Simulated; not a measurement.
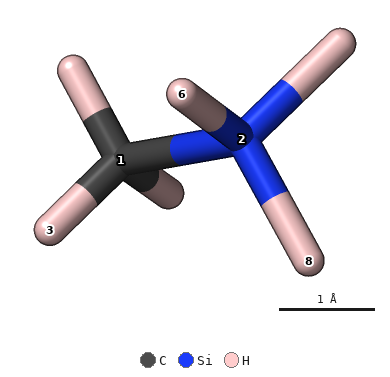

The structure as given in the input (stick view, seen at a tilt; atoms are numbered from 1 in the order of the input).

# Geometry relaxation of CH₆Si

System: CH₆Si.
Method: RKS PBE0-D4/def2-TZVP.

Figures and captions count atoms from 1; the log counts them from 0 in places.

Log:
```
Functional definition: PBE0
  name "PBE0"
  cite "Adamo & Barone, J. Chem. Phys. 110, 6158 (1999) doi:10.1063/1.478522"
  cite "Perdew, Burke & Ernzerhof, Phys. Rev. Lett. 77, 3865 (1996) doi:10.1103/PhysRevLett.77.3865"
  parent pbe
  parameter a = 0.25
  parameter kappa = 0.804
  parameter beta = 0.06672455060314922
  exchange = (1 - a)*pbe_x(kappa = kappa, mu = beta*pi^2/3) + a*exact_x
  correlation = pbe_c(beta = beta)
712 factors; their error is unknown
mean field evaluation 1: about -9003.5253 eV, gradient 4.6e1 eV
mean field evaluation 2: about -9001.7827 eV, gradient 4.9e1 eV
mean field evaluation 4: about -9008.2998 eV, gradient 5.5e-1 eV
mean field evaluation 8: about -9008.3284 eV, gradient 1.3e-2 eV
mean field -9008.32836635 eV, -331.0499613992 hartree, gradient 3.9e-5 eV, S^2 0.000000; 0 other end points of the search recorded, 0 dependent functions left out
the calculation of the forces begins
reference -9008.32839494 eV, -331.0499624497 hartree; 13, 13 occupied and 91, 91 virtual orbitals, 712 factors
relax step   1: F+E_penalty+E_count = -9008.41267343 eV  Δ(F+E_penalty+E_count) = +0.000e0 eV  max|allowed force component| = 2.164e-1 eV/Å  Δτ_max = 0.0000 Å  (21 SCF iters, accepted)
these checks for a lower state are left out or cut short: starts, cluster_reference, orbital_swaps, neighbouring_geometries, increment
712 factors; their error is unknown
mean field evaluation 16: about -9008.3308 eV, gradient 2.1e-1 eV
mean field -9008.33086974 eV, -331.0500533969 hartree, gradient 2.3e-5 eV, S^2 0.000000; 0 other end points of the search recorded, 0 dependent functions left out
the calculation of the forces begins
reference -9008.33089839 eV, -331.0500544500 hartree; 13, 13 occupied and 91, 91 virtual orbitals, 712 factors
relax step   2: F+E_penalty+E_count = -9008.41520920 eV  Δ(F+E_penalty+E_count) = -2.536e-3 eV  max|allowed force component| = 4.453e-2 eV/Å  Δτ_max = 0.0111 Å  (26 SCF iters, accepted)
these checks for a lower state are left out or cut short: starts, cluster_reference, orbital_swaps, neighbouring_geometries, increment
712 factors; their error is unknown
mean field -9008.33111288 eV, -331.0500623323 hartree, gradient 2.3e-5 eV, S^2 0.000000; 0 other end points of the search recorded, 0 dependent functions left out
the calculation of the forces begins
reference -9008.33114155 eV, -331.0500633859 hartree; 13, 13 occupied and 91, 91 virtual orbitals, 712 factors
relax step   3: F+E_penalty+E_count = -9008.41541882 eV  Δ(F+E_penalty+E_count) = -2.096e-4 eV  max|allowed force component| = 3.771e-3 eV/Å  Δτ_max = 0.0052 Å  (20 SCF iters, accepted)
712 factors; their error is unknown
mean field evaluation 32: about -9008.3028 eV, gradient 5.5e-1 eV
```

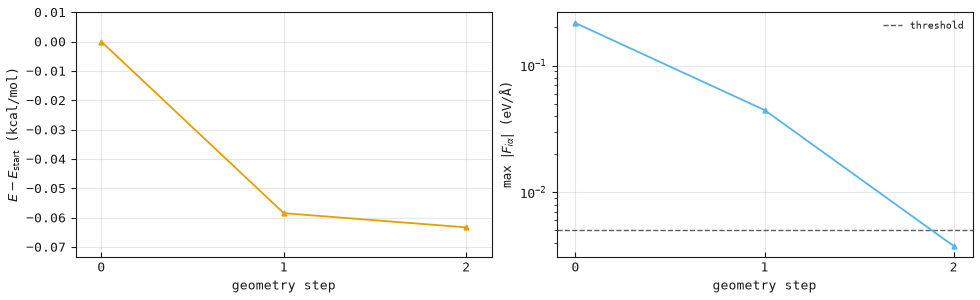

Progress of the relaxation, step by step (the first geometry is step 0 here and step 1 in the log). Over 2 geometry steps the energy falls by 0.06 kcal/mol. The largest force component goes from 0.22 to 0.0038 eV/Å. The largest moves after the best rigid fit, 0.012 Å, are those of Si2 and H4. Largest moves by element: Si 0.012 Å, H 0.012 Å, C 0.007 Å. Among the contacts that change: C1–Si2 1.865 → 1.870 Å. (Atoms are counted from 1 in the order of the input.)

```
mean field -9008.33111288 eV, -331.0500623323 hartree, gradient 2.4e-5 eV, S^2 0.000000; 1 other end points of the search recorded, 0 dependent functions left out
the calculation of the forces begins
reference -9008.33114155 eV, -331.0500633859 hartree; 13, 13 occupied and 91, 91 virtual orbitals, 712 factors
Total energy: -9008.41544749 eV, -331.0531615720 hartree
Atom 0 at    -0.707204    -0.945816     0.817902 Å, force    -0.000738    -0.001148    -0.002453 eV/Å
Atom 1 at     0.370882     0.579616     0.914459 Å, force     0.002784     0.003771    -0.002615 eV/Å
Atom 2 at    -0.241715    -1.784883     1.339390 Å, force     0.002823    -0.001492     0.001895 eV/Å
Atom 3 at    -0.867593    -1.239246    -0.221830 Å, force    -0.002477    -0.003548    -0.001415 eV/Å
Atom 4 at    -1.682795    -0.762200     1.273067 Å, force    -0.002407     0.002217     0.001703 eV/Å
Atom 5 at     0.591884     0.982101     2.330034 Å, force    -0.001114    -0.001593    -0.001078 eV/Å
Atom 6 at    -0.267423     1.719151     0.201006 Å, force     0.002913    -0.000760     0.002075 eV/Å
Atom 7 at     1.697859     0.324545     0.290712 Å, force    -0.001784     0.002553     0.001887 eV/Å
Dipole moment:    -0.099864    -0.141281    -0.008611 e Å
```

Trajectory as extended XYZ (Å, eV, eV/Å), 3 frames, from step=1 to step=3:
```
8
Properties=species:S:1:pos:R:3:forces:R:3 step=1 energy=-9008.41267
C    -0.7111   -0.9512    0.8197    0.0059   0.0092   0.0154
Si    0.3642    0.5700    0.9117    0.1499   0.2164   0.0515
H    -0.2447   -1.7887    1.3433   -0.0023  -0.0085  -0.0382
H    -0.8607   -1.2299   -0.2251   -0.0539  -0.0754   0.0097
H    -1.6857   -0.7660    1.2767   -0.0049  -0.0065  -0.0380
H     0.5956    0.9868    2.3224   -0.0237  -0.0333   0.0074
H    -0.2625    1.7220    0.2034   -0.0202  -0.0619  -0.0032
H     1.6988    0.3303    0.2927   -0.0509  -0.0399  -0.0046
8
Properties=species:S:1:pos:R:3:forces:R:3 step=2 energy=-9008.41521
C    -0.7067   -0.9452    0.8177   -0.0100  -0.0130   0.0150
Si    0.3699    0.5783    0.9163    0.0325   0.0445  -0.0209
H    -0.2409   -1.7836    1.3397   -0.0011  -0.0118  -0.0052
H    -0.8646   -1.2352   -0.2232   -0.0105  -0.0146   0.0021
H    -1.6819   -0.7610    1.2733   -0.0105  -0.0053  -0.0056
H     0.5923    0.9827    2.3318   -0.0031  -0.0051  -0.0137
H    -0.2700    1.7162    0.1998    0.0127  -0.0054   0.0147
H     1.6959    0.3211    0.2895   -0.0099   0.0108   0.0135
8
Properties=species:S:1:pos:R:3:forces:R:3 step=3 energy=-9008.41542
C    -0.7072   -0.9458    0.8179   -0.0007  -0.0011  -0.0025
Si    0.3709    0.5796    0.9145    0.0028   0.0038  -0.0026
H    -0.2417   -1.7849    1.3394    0.0028  -0.0015   0.0019
H    -0.8676   -1.2392   -0.2218   -0.0025  -0.0035  -0.0014
H    -1.6828   -0.7622    1.2731   -0.0024   0.0022   0.0017
H     0.5919    0.9821    2.3300   -0.0011  -0.0016  -0.0011
H    -0.2674    1.7192    0.2010    0.0029  -0.0008   0.0021
H     1.6979    0.3245    0.2907   -0.0018   0.0026   0.0019
```

This output came from the following input.

Input file:
```yaml
crystal:
  periodic: [false, false, false]
  atoms:
    - {symbol: C, position_ang: [-0.711121, -0.951236, 0.819733]}
    - {symbol: Si, position_ang: [0.364236, 0.569984, 0.911691]}
    - {symbol: H, position_ang: [-0.244663, -1.788703, 1.343254]}
    - {symbol: H, position_ang: [-0.860727, -1.229941, -0.225059]}
    - {symbol: H, position_ang: [-1.685717, -0.765981, 1.276735]}
    - {symbol: H, position_ang: [0.595615, 0.986830, 2.322354]}
    - {symbol: H, position_ang: [-0.262529, 1.722044, 0.203353]}
    - {symbol: H, position_ang: [1.698801, 0.330270, 0.292679]}
basis:
  gaussian: {orbitals: def2-TZVP}
hamiltonian: {xc: pbe0, dispersion: d4}
relax: {f_tol: 0.005, max_steps: 200}
```

Command:
```bash
dft run in.yaml --threads 4 --pin off --events-out ev --progress --plain --max-ram 9574MiB
```

Summary:

- outcome: converged
- total energy: −9008.4154 eV
- mean-field energy: −9008.3311 eV
- dispersion energy: −0.0843 eV
- SCF solution under orbital rotations: stable
- largest force (length of the vector) at the end: 0.005 eV/Å
- dipole moment: 0.83 D
- hardware: 4 threads of Arm Neoverse V1, 23 GiB of memory available, shared host
- wall time: 2.6 s (CPU time 9 s)
- peak memory: 0.49 GiB
